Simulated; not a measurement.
# W₄N: geometry relaxation (part 1 of 3)

System: W₄N (slab, 5 atoms in the cell).
Method: DFT PBEsol, scalar-relativistic, plane waves, PAW, no spin polarisation.

The structure derives from an entry of the Crystallography Open Database. The input holds or restrains some coordinates. Forces given for the steps count only the free coordinates. It belongs to a series of runs on one base structure; here: N put at a hollow W-W-W site. Figures and captions count atoms from 1; the log counts them from 0 in places.

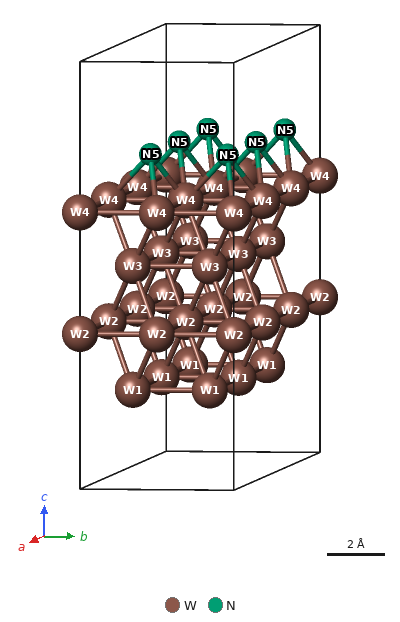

**Figure 1.** The structure as given in the input (ball-and-stick view of the 3 × 2 repeat of the cell, with the vacuum cut short, seen slightly off an axis; atoms are numbered from 1 in the order of the input). An atom can appear more than once, as a periodic image.

Input file:
```yaml
crystal:
  lattice:
    - [2.731756131, 0.0, 0.0]
    - [-0.910585377, 2.5755243797, 0.0]
    - [0.0, 0.0, 25.6914086227]
  atoms:
    - { symbol: W, position: [0.5, 0.5, 0.3308499011] }
    - { symbol: W, position: [0.0, 0.0, 0.4176676218] }
    - { symbol: W, position: [0.5, 0.5, 0.504557248] }
    - { symbol: W, position: [0.0, 0.0, 0.5882011992] }
    - { symbol: "N", position: [0.3333333333, 0.6666666667, 0.6582635312] }
basis:
  ecutwfc: 420
kpoints:
  mp_grid: { grid: [11, 11, 1] }
hamiltonian:
  xc: pbesol
scf:
  occupations: { method: gaussian, width: 0.1 }
output:
  forces: true
  eigenvalues: true
  write_density: true
  write_potential: true
  elf: true
  volumetric_format: npy
relax:
  adjacent_minimum: "off"
  f_tol: 0.03
  max_steps: 70
  constraints: [{ sites: [0, 1] }]
efield:
  axis: 3
  dipole_correction: true
  ramp_width: 0.04
```

Launch command:
```bash
dft run input.yaml --threads 2 --pin off --max-ram 5120MiB --backend cpu --events-out ev --progress --plain --runs-dir out
```

Log:
```
Engine: dft, x86_64-unknown-linux-gnu
Pseudopotentials: kind: paw
Pseudopotential: W, paw, valence charge 14, recommended cutoff 420 eV (normal), W.paw
Pseudopotential: N, paw, valence charge 5, recommended cutoff 420 eV (normal), N.paw
Functional definition: PBEsol
  exchange = pbesol_x
  correlation = pbesol_c
Crystal: 5 atoms, lattice volume = 180.757 Å³
Basis set: ecut = 420 eV, 3587 PW (Γ), exchange–correlation on 40×40×360 points (8 copies of the dense FFT grid, shifted against one another)
Bands: 37, of which v1, the nominal top of the filled ones, is band 31 counted from 1 (30 counted from 0)
Symmetry: 2 space group operations
Space group: Cm (ITA 8), of the structure as read, at distance tolerance 5.7e-5 Å
k-points: 36 of 121 (time reversal used)
Non-local potential: W, projectors of the file, l = 0: 3, l = 1: 2, l = 2: 2, l = 3: 1
Non-local potential: N, projectors of the file, l = 0: 2, l = 1: 2, l = 2: 1
PAW form: soft (Blöchl's): semilocal exchange-correlation on the pseudo side does not see the compensation charge
PAW frozen core: W, regenerated for the run's functional, and the local potential with it (the file was generated under x = pbe(κ = 0.804, μ = 0.2195149727645171), c = pbe(β = 0.06672455060314922))
PAW frozen core: N, regenerated for the run's functional, and the local potential with it (the file was generated under x = pbe(κ = 0.804, μ = 0.2195149727645171), c = pbe(β = 0.06672455060314922))
PAW one-centre angular grid: W, 590 points (default); XC on 64 Gauss nodes
PAW one-centre angular grid: N, 110 points (default); XC on 64 Gauss nodes
Initial density: superposition of atomic densities (neutral atoms: chi_scale 0, normalization atom), corrected by the library's trained network
Initial wavefunctions: pseudopotential atomic-orbital guess
Functional: x = pbesol(κ = 0.804, μ = 0.12345679012345678), c = pbesol(β = 0.046)
SCF iter   1: F=—  HF=-41399.937870 eV  |F-HF|=—  |Δ(HF+E_count)|=         —  Δρ=1.29e-2  dr2=2.33e0  ethr=1.77e-3  p=-0.106 e·Å  D=-1.06e-1 V/Å  ΔV_dip=2.73 eV  dr2_dipole=1.42e-1  V_vac-E_F(+/−)=7.94/5.21 eV  ⟨swp⟩=8.3  Hψ=6757  notcnv=0
efield: sawtooth ramp at fractional position 0.9746 (placed from the atoms, in the widest stretch of the axis that holds none; the zero of the levels goes with the place), width 0.0400; the density the first Hamiltonian is built on has a dipole p = -0.106 e·Å; the dipole correction subtracts the counter field D = -1.06e-1 V/Å, which shifts the + side's vacuum level by +2.73 eV against the − side's; the planar-averaged density in the ramp window peaks in size at 1.7e-5 e/Å³
preconditioner: auto → LDOS  [metal: Δε(μ)=0.062 eV  Ē_g=5.399 eV  σ=0.100 eV  W_gap=0.33  n_scr=18 (ndim 8)  ℏωp=14.9 eV  f_vac=0.545  D(μ)=2.81/eV (n_scr^D=12)  β→1.0]
SCF iter   2: F=—  HF=-41399.874956 eV  |F-HF|=—  |Δ(HF+E_count)|=   6.29e-2  Δρ=5.34e-3  dr2=4.09e-1  ethr=1.77e-3  p=-0.103 e·Å  D=-1.03e-1 V/Å  ΔV_dip=2.64 eV  dr2_dipole=8.53e-3  V_vac-E_F(+/−)=7.71/5.07 eV  ⟨swp⟩=2.0  Hψ=1785  notcnv=0  defer=38
SCF iter   3: F=—  HF=-41399.862109 eV  |F-HF|=—  |Δ(HF+E_count)|=   1.28e-2  Δρ=1.10e-3  dr2=1.36e-2  ethr=6.71e-4  p=-0.109 e·Å  D=-1.09e-1 V/Å  ΔV_dip=2.80 eV  dr2_dipole=5.62e-3  V_vac-E_F(+/−)=7.89/5.09 eV  ⟨swp⟩=2.0  Hψ=1509  notcnv=0  defer=44
SCF iter   4: F=—  HF=-41399.863284 eV  |F-HF|=—  |Δ(HF+E_count)|=   1.17e-3  Δρ=4.09e-4  dr2=2.48e-3  ethr=2.23e-5  p=-0.108 e·Å  D=-1.09e-1 V/Å  ΔV_dip=2.79 eV  dr2_dipole=6.14e-5  V_vac-E_F(+/−)=7.88/5.10 eV  ⟨swp⟩=2.1  Hψ=1689  notcnv=0  defer=44
SCF iter   5: F=—  HF=-41399.863285 eV  |F-HF|=—  |Δ(HF+E_count)|=   1.69e-6  Δρ=7.99e-5  dr2=3.75e-5  ethr=4.06e-6  p=-0.108 e·Å  D=-1.08e-1 V/Å  ΔV_dip=2.79 eV  dr2_dipole=1.25e-5  V_vac-E_F(+/−)=7.88/5.09 eV  ⟨swp⟩=1.8  Hψ=1465  notcnv=0  defer=44
SCF iter   6: F=-41399.863291 eV  HF=-41399.863308 eV  |F-HF|=1.70e-5  |Δ(HF+E_count)|=   2.27e-5  Δρ=4.07e-5  dr2=1.92e-5  ethr=3.69e-8  p=-0.108 e·Å  D=-1.08e-1 V/Å  ΔV_dip=2.78 eV  dr2_dipole=3.15e-7  V_vac-E_F(+/−)=7.88/5.10 eV  ⟨swp⟩=23.7  Hψ=17041  notcnv=0
SCF 1 converged in 6 iterations: F = -41399.863291 eV  dr2 = 1.92e-5
  greatest PAW one-centre occupation: 1.000 electrons in one spin orbital (limit 2), on the W atom at site 0 (counted from 0), in its partial waves of l = 0
relax step   1: F+E_penalty+E_count = -41399.86329118 eV  Δ(F+E_penalty+E_count) = +0.000e0 eV  max|allowed force component| = 5.084e0 eV/Å  Δτ_max = 0.0000 Å  (6 SCF iters, dr2 threshold 2.25e-5 eV, accepted)
Initial density: handed on by an earlier stage of this run
Initial wavefunctions: those handed on with the density
SCF iter   1: F=—  HF=-41402.312587 eV  |F-HF|=—  |Δ(HF+E_count)|=         —  Δρ=4.13e-2  dr2=1.86e1  ethr=3.10e-3  p=-0.108 e·Å  D=-1.08e-1 V/Å  ΔV_dip=2.78 eV  dr2_dipole=7.61e0  V_vac-E_F(+/−)=8.10/5.31 eV  ⟨swp⟩=6.5  Hψ=4509  notcnv=0  defer=3
efield: sawtooth ramp at fractional position 0.9746 (handed on by an earlier solve), width 0.0400; the density the first Hamiltonian is built on has a dipole p = -0.108 e·Å; the dipole correction subtracts the counter field D = -1.08e-1 V/Å, which shifts the + side's vacuum level by +2.78 eV against the − side's; the planar-averaged density in the ramp window peaks in size at 2.3e-6 e/Å³
preconditioner: auto → LDOS  [metal: Δε(μ)=0.013 eV  Ē_g=5.755 eV  σ=0.100 eV  W_gap=0.07  n_scr=18 (ndim 8)  ℏωp=14.9 eV  f_vac=0.552  D(μ)=2.74/eV (n_scr^D=12)  β→1.0]
SCF iter   2: F=—  HF=-41401.916200 eV  |F-HF|=—  |Δ(HF+E_count)|=   3.96e-1  Δρ=2.99e-2  dr2=9.56e0  ethr=3.10e-3  p=-0.124 e·Å  D=-1.24e-1 V/Å  ΔV_dip=3.18 eV  dr2_dipole=2.95e0  V_vac-E_F(+/−)=8.08/4.90 eV  ⟨swp⟩=2.9  Hψ=2403  notcnv=0  defer=56
SCF iter   3: F=—  HF=-41401.658349 eV  |F-HF|=—  |Δ(HF+E_count)|=   2.58e-1  Δρ=5.22e-3  dr2=2.91e-1  ethr=3.10e-3  p=-0.112 e·Å  D=-1.12e-1 V/Å  ΔV_dip=2.88 eV  dr2_dipole=7.67e-2  V_vac-E_F(+/−)=7.95/5.07 eV  ⟨swp⟩=2.1  Hψ=2174  notcnv=0  defer=46
SCF iter   4: F=—  HF=-41401.642575 eV  |F-HF|=—  |Δ(HF+E_count)|=   1.58e-2  Δρ=9.52e-4  dr2=2.75e-3  ethr=4.78e-4  p=-0.109 e·Å  D=-1.09e-1 V/Å  ΔV_dip=2.81 eV  dr2_dipole=2.52e-4  V_vac-E_F(+/−)=7.85/5.04 eV  ⟨swp⟩=2.0  Hψ=2039  notcnv=0  defer=50
SCF iter   5: F=—  HF=-41401.642513 eV  |F-HF|=—  |Δ(HF+E_count)|=   6.18e-5  Δρ=4.34e-4  dr2=1.21e-3  ethr=4.51e-6  p=-0.108 e·Å  D=-1.08e-1 V/Å  ΔV_dip=2.78 eV  dr2_dipole=1.76e-4  V_vac-E_F(+/−)=7.81/5.04 eV  ⟨swp⟩=3.1  Hψ=2739  notcnv=0  defer=50
SCF iter   6: F=—  HF=-41401.642338 eV  |F-HF|=—  |Δ(HF+E_count)|=   1.75e-4  Δρ=1.84e-4  dr2=1.81e-4  ethr=1.98e-6  p=-0.107 e·Å  D=-1.07e-1 V/Å  ΔV_dip=2.76 eV  dr2_dipole=4.99e-5  V_vac-E_F(+/−)=7.79/5.04 eV  ⟨swp⟩=2.0  Hψ=1728  notcnv=0  defer=50
SCF iter   7: F=-41401.642324 eV  HF=-41401.642332 eV  |F-HF|=8.76e-6  |Δ(HF+E_count)|=   5.60e-6  Δρ=6.17e-5  dr2=1.55e-5  ethr=1.64e-7  p=-0.106 e·Å  D=-1.06e-1 V/Å  ΔV_dip=2.73 eV  dr2_dipole=2.13e-6  V_vac-E_F(+/−)=7.77/5.04 eV  ⟨swp⟩=23.2  Hψ=16129  notcnv=0
SCF 2 converged in 7 iterations: F = -41401.642324 eV  dr2 = 1.55e-5
  greatest PAW one-centre occupation: 1.000 electrons in one spin orbital (limit 2), on the W atom at site 3 (counted from 0), in its partial waves of l = 0
relax step   2: F+E_penalty+E_count = -41401.64232371 eV  Δ(F+E_penalty+E_count) = -1.779e0 eV  max|allowed force component| = 4.756e0 eV/Å  Δτ_max = 0.1948 Å  (7 SCF iters, dr2 threshold 1.00e-4 eV, accepted)
iter 1 solved again at ethr=2.44e-3 eV; its pass at ethr=3.10e-3 eV (dr2=1.49e0 eV) is discarded
SCF iter   1: F=—  HF=-41402.584790 eV  |F-HF|=—  |Δ(HF+E_count)|=         —  Δρ=2.04e-2  dr2=1.47e0  ethr=2.44e-3  p=-0.106 e·Å  D=-1.06e-1 V/Å  ΔV_dip=2.73 eV  dr2_dipole=4.30e-1  V_vac-E_F(+/−)=7.63/4.90 eV  ⟨swp⟩=1.1  Hψ=6220  notcnv=0  defer=18
efield: sawtooth ramp at fractional position 0.9746 (handed on by an earlier solve), width 0.0400; the density the first Hamiltonian is built on has a dipole p = -0.106 e·Å; the dipole correction subtracts the counter field D = -1.06e-1 V/Å, which shifts the + side's vacuum level by +2.73 eV against the − side's; the planar-averaged density in the ramp window peaks in size at 4.3e-6 e/Å³
preconditioner: auto → LDOS  [metal: Δε(μ)=0.024 eV  Ē_g=5.931 eV  σ=0.100 eV  W_gap=0.13  n_scr=18 (ndim 8)  ℏωp=14.9 eV  f_vac=0.558  D(μ)=3.83/eV (n_scr^D=16)  β→1.0]
SCF iter   2: F=—  HF=-41402.398376 eV  |F-HF|=—  |Δ(HF+E_count)|=   1.86e-1  Δρ=9.98e-3  dr2=9.72e-2  ethr=2.41e-3  p=-0.056 e·Å  D=-5.62e-2 V/Å  ΔV_dip=1.44 eV  dr2_dipole=2.24e-4  V_vac-E_F(+/−)=6.52/5.08 eV  ⟨swp⟩=2.5  Hψ=2072  notcnv=0  defer=18
SCF iter   3: F=—  HF=-41402.388679 eV  |F-HF|=—  |Δ(HF+E_count)|=   9.70e-3  Δρ=2.96e-3  dr2=2.23e-2  ethr=1.59e-4  p=-0.060 e·Å  D=-5.98e-2 V/Å  ΔV_dip=1.54 eV  dr2_dipole=2.82e-4  V_vac-E_F(+/−)=6.60/5.06 eV  ⟨swp⟩=2.9  Hψ=2578  notcnv=0  defer=41
SCF iter   4: F=—  HF=-41402.384952 eV  |F-HF|=—  |Δ(HF+E_count)|=   3.73e-3  Δρ=1.17e-3  dr2=4.59e-3  ethr=3.65e-5  p=-0.055 e·Å  D=-5.47e-2 V/Å  ΔV_dip=1.41 eV  dr2_dipole=4.83e-4  V_vac-E_F(+/−)=6.47/5.07 eV  ⟨swp⟩=2.0  Hψ=1944  notcnv=0  defer=40
SCF iter   5: F=—  HF=-41402.384740 eV  |F-HF|=—  |Δ(HF+E_count)|=   2.12e-4  Δρ=6.05e-4  dr2=1.34e-3  ethr=7.52e-6  p=-0.053 e·Å  D=-5.29e-2 V/Å  ΔV_dip=1.36 eV  dr2_dipole=6.74e-5  V_vac-E_F(+/−)=6.42/5.06 eV  ⟨swp⟩=2.0  Hψ=1766  notcnv=0  defer=40
SCF iter   6: F=—  HF=-41402.384762 eV  |F-HF|=—  |Δ(HF+E_count)|=   2.24e-5  Δρ=1.98e-4  dr2=1.88e-4  ethr=2.19e-6  p=-0.051 e·Å  D=-5.15e-2 V/Å  ΔV_dip=1.32 eV  dr2_dipole=2.88e-6  V_vac-E_F(+/−)=6.38/5.06 eV  ⟨swp⟩=2.6  Hψ=2288  notcnv=0  defer=40
SCF iter   7: F=-41402.384743 eV  HF=-41402.384743 eV  |F-HF|=4.30e-8  |Δ(HF+E_count)|=   1.99e-5  Δρ=3.70e-5  dr2=6.93e-6  ethr=1.64e-7  p=-0.051 e·Å  D=-5.13e-2 V/Å  ΔV_dip=1.32 eV  dr2_dipole=2.67e-8  V_vac-E_F(+/−)=6.38/5.06 eV  ⟨swp⟩=22.4  Hψ=16199  notcnv=0
SCF 3 converged in 7 iterations: F = -41402.384743 eV  dr2 = 6.93e-6
  greatest PAW one-centre occupation: 1.000 electrons in one spin orbital (limit 2), on the W atom at site 2 (counted from 0), in its partial waves of l = 0
relax step   3: F+E_penalty+E_count = -41402.38474256 eV  Δ(F+E_penalty+E_count) = -7.424e-1 eV  max|allowed force component| = 1.692e0 eV/Å  Δτ_max = 0.1951 Å  (7 SCF iters, dr2 threshold 1.00e-4 eV, accepted)
SCF iter   1: F=—  HF=-41402.744301 eV  |F-HF|=—  |Δ(HF+E_count)|=         —  Δρ=1.35e-2  dr2=1.94e0  ethr=3.10e-3  p=-0.051 e·Å  D=-5.13e-2 V/Å  ΔV_dip=1.32 eV  dr2_dipole=5.92e-1  V_vac-E_F(+/−)=6.49/5.17 eV  ⟨swp⟩=6.2  Hψ=4322  notcnv=0  defer=32
efield: sawtooth ramp at fractional position 0.9746 (handed on by an earlier solve), width 0.0400; the density the first Hamiltonian is built on has a dipole p = -0.051 e·Å; the dipole correction subtracts the counter field D = -5.13e-2 V/Å, which shifts the + side's vacuum level by +1.32 eV against the − side's; the planar-averaged density in the ramp window peaks in size at 1.9e-6 e/Å³
preconditioner: auto → LDOS  [metal: Δε(μ)=0.016 eV  Ē_g=5.981 eV  σ=0.100 eV  W_gap=0.09  n_scr=18 (ndim 8)  ℏωp=14.9 eV  f_vac=0.567  D(μ)=3.05/eV (n_scr^D=14)  β→1.0]
SCF iter   2: F=—  HF=-41402.677624 eV  |F-HF|=—  |Δ(HF+E_count)|=   6.67e-2  Δρ=6.74e-3  dr2=1.84e-1  ethr=3.10e-3  p=-0.053 e·Å  D=-5.30e-2 V/Å  ΔV_dip=1.36 eV  dr2_dipole=5.25e-3  V_vac-E_F(+/−)=6.38/5.01 eV  ⟨swp⟩=2.0  Hψ=2303  notcnv=0  defer=46
SCF iter   3: F=—  HF=-41402.645303 eV  |F-HF|=—  |Δ(HF+E_count)|=   3.23e-2  Δρ=1.80e-3  dr2=2.39e-2  ethr=3.02e-4  p=-0.058 e·Å  D=-5.81e-2 V/Å  ΔV_dip=1.49 eV  dr2_dipole=1.06e-3  V_vac-E_F(+/−)=6.53/5.04 eV  ⟨swp⟩=3.2  Hψ=2609  notcnv=0  defer=50
SCF iter   4: F=—  HF=-41402.641385 eV  |F-HF|=—  |Δ(HF+E_count)|=   3.92e-3  Δρ=3.75e-4  dr2=5.27e-4  ethr=3.93e-5  p=-0.059 e·Å  D=-5.89e-2 V/Å  ΔV_dip=1.51 eV  dr2_dipole=5.84e-5  V_vac-E_F(+/−)=6.53/5.02 eV  ⟨swp⟩=2.2  Hψ=1953  notcnv=0  defer=47
SCF iter   5: F=-41402.641354 eV  HF=-41402.641384 eV  |F-HF|=2.97e-5  |Δ(HF+E_count)|=   1.26e-6  Δρ=9.68e-5  dr2=3.39e-5  ethr=1.64e-7  p=-0.059 e·Å  D=-5.90e-2 V/Å  ΔV_dip=1.52 eV  dr2_dipole=1.75e-5  V_vac-E_F(+/−)=6.54/5.03 eV  ⟨swp⟩=22.8  Hψ=16678  notcnv=0
SCF 4 converged in 5 iterations: F = -41402.641354 eV  dr2 = 3.39e-5
  Residual-converged pass: ⟨swp⟩=1.0  Hψ=1477  notcnv=0  max |occ|·‖R‖ = 7.1e-9 eV (tolerance 1.0e-8 eV)  dr2=3.39e-5  dr2_onsite=2.80e-7  max |Δocc| = 2.9e-10
  greatest PAW one-centre occupation: 1.000 electrons in one spin orbital (limit 2), on the W atom at site 1 (counted from 0), in its partial waves of l = 0
relax step   4: F+E_penalty+E_count = -41402.64135435 eV  Δ(F+E_penalty+E_count) = -2.566e-1 eV  max|allowed force component| = 1.054e0 eV/Å  Δτ_max = 0.1944 Å  (5 SCF iters, dr2 threshold 1.00e-4 eV, accepted)
iter 1 solved again at ethr=7.84e-4 eV; its pass at ethr=3.10e-3 eV (dr2=4.78e-1 eV) is discarded
SCF iter   1: F=—  HF=-41402.780863 eV  |F-HF|=—  |Δ(HF+E_count)|=         —  Δρ=1.29e-2  dr2=4.65e-1  ethr=7.84e-4  p=-0.059 e·Å  D=-5.90e-2 V/Å  ΔV_dip=1.52 eV  dr2_dipole=3.71e-2  V_vac-E_F(+/−)=6.59/5.07 eV  ⟨swp⟩=1.9  Hψ=5906  notcnv=0  defer=45
efield: sawtooth ramp at fractional position 0.9746 (handed on by an earlier solve), width 0.0400; the density the first Hamiltonian is built on has a dipole p = -0.059 e·Å; the dipole correction subtracts the counter field D = -5.90e-2 V/Å, which shifts the + side's vacuum level by +1.52 eV against the − side's; the planar-averaged density in the ramp window peaks in size at 1.5e-6 e/Å³
preconditioner: auto → LDOS  [metal: Δε(μ)=0.021 eV  Ē_g=6.006 eV  σ=0.100 eV  W_gap=0.12  n_scr=18 (ndim 8)  ℏωp=14.9 eV  f_vac=0.569  D(μ)=3.44/eV (n_scr^D=14)  β→1.0]
SCF iter   2: F=—  HF=-41402.728649 eV  |F-HF|=—  |Δ(HF+E_count)|=   5.22e-2  Δρ=5.81e-3  dr2=8.73e-2  ethr=7.63e-4  p=-0.055 e·Å  D=-5.47e-2 V/Å  ΔV_dip=1.41 eV  dr2_dipole=3.76e-3  V_vac-E_F(+/−)=6.43/5.03 eV  ⟨swp⟩=2.8  Hψ=2238  notcnv=0  defer=45
SCF iter   3: F=—  HF=-41402.709544 eV  |F-HF|=—  |Δ(HF+E_count)|=   1.91e-2  Δρ=1.36e-3  dr2=1.09e-2  ethr=1.43e-4  p=-0.058 e·Å  D=-5.82e-2 V/Å  ΔV_dip=1.50 eV  dr2_dipole=3.74e-4  V_vac-E_F(+/−)=6.53/5.03 eV  ⟨swp⟩=2.8  Hψ=2397  notcnv=0  defer=52
SCF iter   4: F=—  HF=-41402.707737 eV  |F-HF|=—  |Δ(HF+E_count)|=   1.81e-3  Δρ=4.60e-4  dr2=7.55e-4  ethr=1.78e-5  p=-0.058 e·Å  D=-5.80e-2 V/Å  ΔV_dip=1.49 eV  dr2_dipole=4.40e-9  V_vac-E_F(+/−)=6.53/5.04 eV  ⟨swp⟩=2.8  Hψ=2321  notcnv=0  defer=52
SCF iter   5: F=—  HF=-41402.707577 eV  |F-HF|=—  |Δ(HF+E_count)|=   1.60e-4  Δρ=1.10e-4  dr2=3.27e-5  ethr=1.24e-6  p=-0.058 e·Å  D=-5.81e-2 V/Å  ΔV_dip=1.49 eV  dr2_dipole=5.51e-6  V_vac-E_F(+/−)=6.52/5.03 eV  ⟨swp⟩=2.9  Hψ=2284  notcnv=0  defer=52
SCF iter   6: F=-41402.707588 eV  HF=-41402.707589 eV  |F-HF|=1.37e-6  |Δ(HF+E_count)|=   1.25e-5  Δρ=2.95e-5  dr2=3.52e-6  ethr=5.36e-8  p=-0.058 e·Å  D=-5.81e-2 V/Å  ΔV_dip=1.49 eV  dr2_dipole=2.73e-9  V_vac-E_F(+/−)=6.52/5.03 eV  ⟨swp⟩=23.5  Hψ=15977  notcnv=0
SCF 5 converged in 6 iterations: F = -41402.707588 eV  dr2 = 3.52e-6
  Residual-converged pass: ⟨swp⟩=1.1  Hψ=1478  notcnv=0  max |occ|·‖R‖ = 7.1e-9 eV (tolerance 1.0e-8 eV)  dr2=3.52e-6  dr2_onsite=2.99e-8  max |Δocc| = 1.5e-10
relax step   5: F+E_penalty+E_count = -41402.70758790 eV  Δ(F+E_penalty+E_count) = -6.623e-2 eV  max|allowed force component| = 1.312e-1 eV/Å  Δτ_max = 0.1949 Å  (6 SCF iters, dr2 threshold 1.00e-4 eV, accepted)
```

Run time: a run of the PBEsol relaxation behind this (5 atoms in its input) needed 98 s of wall time on 2 threads of Arm Neoverse V1, with a peak memory of 0.51 GiB. The host was shared, so the time is rough. The program was a development build.
